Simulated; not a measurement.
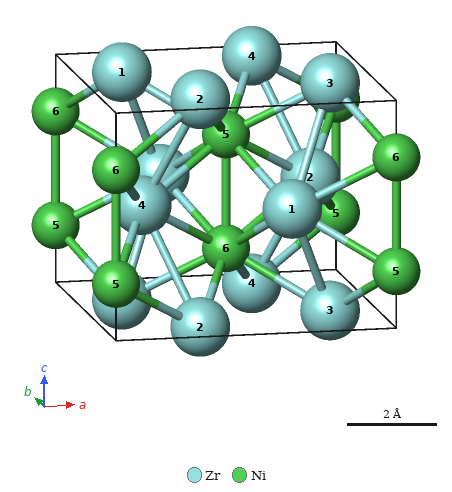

Figure 1. The input geometry (ball-and-stick view of the cell 2 times as large as that of the calculation, set on its symmetry axes, seen slightly off an axis; atoms are numbered from 1 in the order of the input).

**Single-point calculation of Zr$_{2}$Ni**

System: Zr$_{2}$Ni (I4/mcm, 6 atoms in the cell).
Method: DFT, PBE, plane waves, PAW, no spin polarisation.

The structure derives from an entry of the Crystallography Open Database. Figures and captions count atoms from 1; the log counts them from 0 in places.

### The input
```yaml
crystal:
  lattice:
    - [-3.24375, 3.24375, 2.6328]
    - [3.24375, -3.24375, 2.6328]
    - [3.24375, 3.24375, -2.6328]
  atoms:
    - { symbol: Zr, position: [0.6641, 0.1641, 0.8282] }
    - { symbol: Zr, position: [0.1641, 0.3359, 0.5] }
    - { symbol: Zr, position: [0.3359, 0.8359, 0.1718] }
    - { symbol: Zr, position: [0.8359, 0.6641, 0.5] }
    - { symbol: Ni, position: [0.25, 0.25, 0.0] }
    - { symbol: Ni, position: [0.75, 0.75, 0.0] }
basis:
  ecutwfc: 420
kpoints:
  mp_grid: { grid: [4, 4, 4] }
hamiltonian:
  xc: pbe
scf:
  occupations: { method: gaussian, width: 0.1 }
output:
  forces: true
  stress: true
  eigenvalues: true
```

Command:
```bash
dft run input.yaml --threads 1 --pin off --max-ram 2560MiB --backend cpu --events-out ev --progress --plain --runs-dir out
```

### The program's output
```
Engine: dft, aarch64-unknown-linux-gnu
Pseudopotentials: kind: paw
Pseudopotential: Zr, paw, valence charge 12, recommended cutoff 420 eV (normal), Zr.paw
Pseudopotential: Ni, paw, valence charge 18, recommended cutoff 420 eV (normal), Ni.paw
Functional definition: PBE
  parameter kappa = 0.804
  parameter beta = 0.06672455060314922
  exchange = pbe_x(kappa = kappa, mu = beta*pi^2/3)
  correlation = pbe_c(beta = beta)
Crystal: 6 atoms, lattice volume = 110.808 Å³
Basis set: ecut = 420 eV, 2161 PW (Γ), exchange–correlation on 72×72×72 points (8 copies of the dense FFT grid, shifted against one another)
Bands: 51, of which v1, the nominal top of the filled ones, is band 42 counted from 1 (41 counted from 0)
Symmetry: 16 space group operations
Space group: I4/mcm (ITA 140), of the structure as read, at distance tolerance 4.8e-5 Å
k-points: 13 of 64
Non-local potential: Zr, projectors of the file, l = 0: 3, l = 1: 2, l = 2: 2, l = 3: 2
Non-local potential: Ni, projectors of the file, l = 0: 3, l = 1: 2, l = 2: 3, l = 3: 1
PAW form: soft (Blöchl's): semilocal exchange-correlation on the pseudo side does not see the compensation charge
PAW one-centre angular grid: Zr, 590 points (default); XC on 64 Gauss nodes
PAW one-centre angular grid: Ni, 590 points (default); XC on 64 Gauss nodes
Initial density: superposition of atomic densities (neutral atoms: chi_scale 0, normalization atom), corrected by the library's trained network
Initial wavefunctions: pseudopotential atomic-orbital guess
Functional: x = pbe(κ = 0.804, μ = 0.2195149727645171), c = pbe(β = 0.06672455060314922)
SCF iter   1: F=—  HF=-28416.802012 eV  |F-HF|=—  |Δ(HF+E_count)|=         —  Δρ=5.72e-3  dr2=5.79e-2  ethr=1.77e-3  ⟨swp⟩=4.8  Hψ=2110  notcnv=0
preconditioner: auto → Kerker (q_TF=auto, 2.605 Å⁻¹)  [metal: Δε(μ)=0.034 eV  Ē_g=13.378 eV  σ=0.100 eV  W_gap=0.19  n_scr=34 (ndim 8)  ℏωp=27.3 eV  f_vac=0.000  D(μ)=7.35/eV (n_scr^D=70)]
SCF iter   2: F=—  HF=-28416.799237 eV  |F-HF|=—  |Δ(HF+E_count)|=   2.77e-3  Δρ=3.60e-3  dr2=2.42e-2  ethr=6.90e-5  ⟨swp⟩=1.0  Hψ=767  notcnv=0
SCF iter   3: F=—  HF=-28416.796901 eV  |F-HF|=—  |Δ(HF+E_count)|=   2.34e-3  Δρ=1.01e-3  dr2=7.04e-4  ethr=2.88e-5  ⟨swp⟩=2.0  Hψ=786  notcnv=0
SCF iter   4: F=—  HF=-28416.796841 eV  |F-HF|=—  |Δ(HF+E_count)|=   5.93e-5  Δρ=2.19e-4  dr2=5.85e-5  ethr=8.38e-7  ⟨swp⟩=2.1  Hψ=941  notcnv=0
SCF iter   5: F=—  HF=-28416.796812 eV  |F-HF|=—  |Δ(HF+E_count)|=   2.98e-5  Δρ=7.09e-5  dr2=4.35e-6  ethr=6.97e-8  ⟨swp⟩=2.0  Hψ=1001  notcnv=0
SCF iter   6: F=—  HF=-28416.796812 eV  |F-HF|=—  |Δ(HF+E_count)|=   2.27e-7  Δρ=4.40e-5  dr2=1.46e-6  ethr=5.18e-9  ⟨swp⟩=2.0  Hψ=930  notcnv=0
SCF iter   7: F=-28416.796812 eV  HF=-28416.796812 eV  |F-HF|=7.56e-8  |Δ(HF+E_count)|=   6.64e-8  Δρ=1.19e-5  dr2=7.23e-8  ethr=1.19e-10  ⟨swp⟩=7.5  Hψ=2720  notcnv=0
SCF 1 converged in 7 iterations: F = -28416.796812 eV  dr2 = 7.23e-8
  greatest PAW one-centre occupation: 1.000 electrons in one spin orbital (limit 2), on the Ni atom at site 5 (counted from 0), in its partial waves of l = 1
```

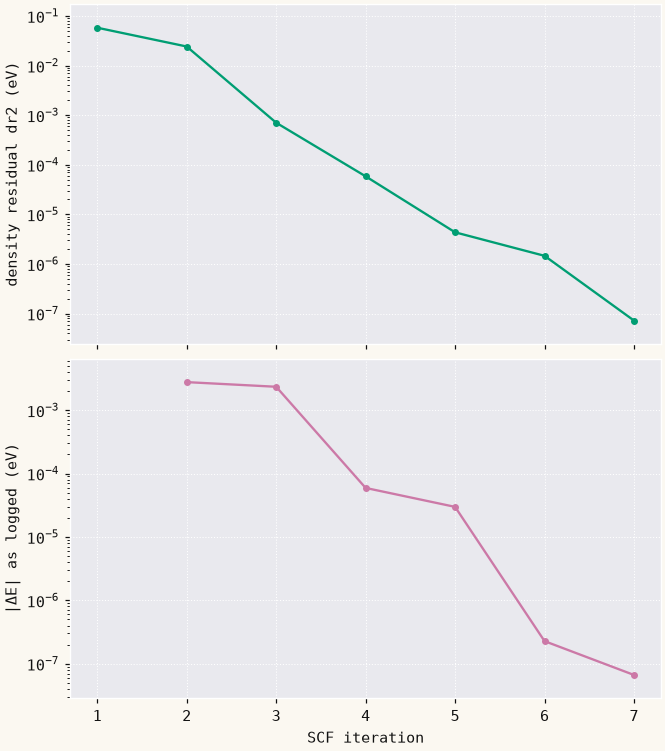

Figure 2. Convergence of the self-consistent field: density residual dr2 and size of the energy change against the SCF iteration. The residual falls at every step.

```
SCF converged after 7 iterations
Free energy (F): -28416.796812 eV
Harris-Foulkes:  -28416.796812 eV  (|F-HF|=7.56e-8)
Internal energy: -28416.759283 eV  (E = F + TS)
E sigma→0 (E₀):  -28416.778047 eV
Entropy (-TS):   -0.037529 eV (-6.255 meV/atom)
Fermi energy:    15.166583 eV
--- Per-component energies (eV) ---
  E_band       = -998.817237
  E_kinetic    = 1900.856947
  E_local      = -11657.006393  (includes V_loc(G=0)·N_el)
  E_nonlocal   = 1587.099918
  E_hartree    = 4762.397190
  E_xc         = -818.120151
  E_vxc        = -984.900354  (∫ρ·V_xc dr)
  E_paw        = -15073.805998  (= ΣΔE_a)
  E_vpaw       = -1369.691287  (= ΣTr[D̂ρ^β])
  E_aug_tail   = 0.001055  (compensation charges beyond the density's cutoff)
  E_ewald      = -9118.181851
  E_smearing   = -0.037529  (= −TS)
  E_closure    = 0.000000  (closes the sum)
  Σ components = -28416.796812   (vs F -28416.796812, Δ=0.00e0)
--- Forces (eV/Å), atoms counted from 1 ---
  atom   1  Zr    -0.04427707    -0.04427707    -0.00000000
  atom   2  Zr     0.04427707    -0.04427707     0.00000000
  atom   3  Zr     0.04427707     0.04427707     0.00000000
  atom   4  Zr    -0.04427707     0.04427707     0.00000000
  atom   5  Ni     0.00000000     0.00000000     0.00000000
  atom   6  Ni     0.00000000    -0.00000000     0.00000000
  max |Σ_I F_I| component: 6.94e-18 eV/Å
--- Stress (GPa, compression-positive) ---
        0.187435      -0.000000      -0.000000
       -0.000000       0.187435      -0.000000
        0.000000       0.000000       0.056016
  P = ⅓ Tr σ = 0.1436 GPa (1.436 kbar)
--- Band table (eV; the first three rows and the last of 13) ---
  k-point 0: bands = ["-88.1520", "-88.1469", "-48.5939", "-48.5322", "-48.5300", "-48.5300", "-48.5243", "-48.5243", "-33.2830", "-33.1930", "-33.1119", "-33.1119", "-11.5924", "-11.4909", "-11.4861", "-11.4861", "-11.3826", "-11.3826", "-11.2318", "-11.1594", "-11.1251", "-10.9081", "-10.9081", "-10.8560", "8.6877", "11.5410", "11.7912", "12.0893", "12.0893", "12.7207", "13.0037", "13.0166", "13.0782", "13.6767", "13.6767", "13.8612", "14.3742", "14.3742", "14.4043", "15.0706", "15.0706", "15.2403", "15.2990", "15.5488", "15.5488", "15.7818", "16.9258", "16.9893", "17.0607", "17.5417", "17.5417"]
  k-point 1: bands = ["-88.1520", "-88.1469", "-48.5940", "-48.5322", "-48.5300", "-48.5300", "-48.5243", "-48.5243", "-33.2657", "-33.1935", "-33.1287", "-33.1119", "-11.5487", "-11.5432", "-11.5357", "-11.4890", "-11.3668", "-11.2891", "-11.2091", "-11.1621", "-11.0760", "-11.0118", "-10.9106", "-10.8793", "9.2461", "11.5917", "11.8266", "12.1672", "12.2946", "12.4648", "12.7025", "12.9819", "12.9967", "13.4360", "13.6958", "13.7652", "14.0745", "14.3781", "14.5188", "14.7600", "14.9417", "15.0234", "15.4175", "15.4992", "15.6321", "15.8202", "17.0702", "17.2929", "17.3114", "17.4990", "17.5268"]
  k-point 2: bands = ["-88.1520", "-88.1469", "-48.5940", "-48.5322", "-48.5301", "-48.5300", "-48.5243", "-48.5242", "-33.2439", "-33.1909", "-33.1531", "-33.1118", "-11.5867", "-11.5662", "-11.4920", "-11.3824", "-11.3532", "-11.3026", "-11.2870", "-11.1425", "-11.0944", "-10.9547", "-10.9541", "-10.9174", "10.1862", "11.3963", "11.9838", "12.0041", "12.1761", "12.3791", "12.5640", "12.8762", "13.0267", "13.0484", "13.7069", "13.7146", "14.0888", "14.3798", "14.3942", "14.4531", "14.7039", "14.7951", "15.4581", "15.6613", "15.7746", "15.7759", "17.1180", "17.1769", "17.4728", "18.0164", "18.1520"]
  k-point 12: bands = ["-88.1520", "-88.1469", "-48.5940", "-48.5322", "-48.5301", "-48.5301", "-48.5242", "-48.5242", "-33.1898", "-33.1898", "-33.1636", "-33.1561", "-11.7384", "-11.5910", "-11.4830", "-11.3396", "-11.2809", "-11.2809", "-11.2223", "-11.0781", "-11.0595", "-11.0595", "-10.9543", "-10.9543", "11.0986", "12.0349", "12.0349", "12.0984", "12.2272", "12.7534", "12.8077", "12.8077", "12.8778", "12.9206", "13.0196", "13.0711", "13.6599", "13.6599", "14.5662", "14.5662", "14.6422", "14.9079", "15.1413", "16.1399", "16.4675", "16.4923", "16.5523", "16.5523", "17.5470", "18.0646", "18.1041"]
```

### Results in brief

```json
{"quantity": "outcome", "value": "converged"}
{"quantity": "space group (tolerance 0.01 Å)", "value": "I4/mcm (140)"}
{"quantity": "electrons treated", "value": "84"}
{"quantity": "free energy", "value": "−28416.7968 eV"}
{"quantity": "Fermi energy", "value": "15.167 eV"}
{"quantity": "gap on the k-point mesh", "value": "none (metallic)"}
{"quantity": "pressure", "value": "0.14 GPa"}
{"quantity": "largest force (length of the vector)", "value": "0.063 eV/Å"}
{"quantity": "hardware", "value": "1 thread of Arm Neoverse V2, 24 GiB of memory available, shared host"}
{"quantity": "wall time", "value": "4.8 s"}
{"quantity": "peak memory", "value": "0.39 GiB"}
```

These settings are looser than, or depart from, a standard set-up, so the numbers are not reference values for this system. The k-point mesh is coarse (a preliminary or cheap run), so energies and forces are approximate. The run has no spin polarisation, so a magnetic state may lie lower.
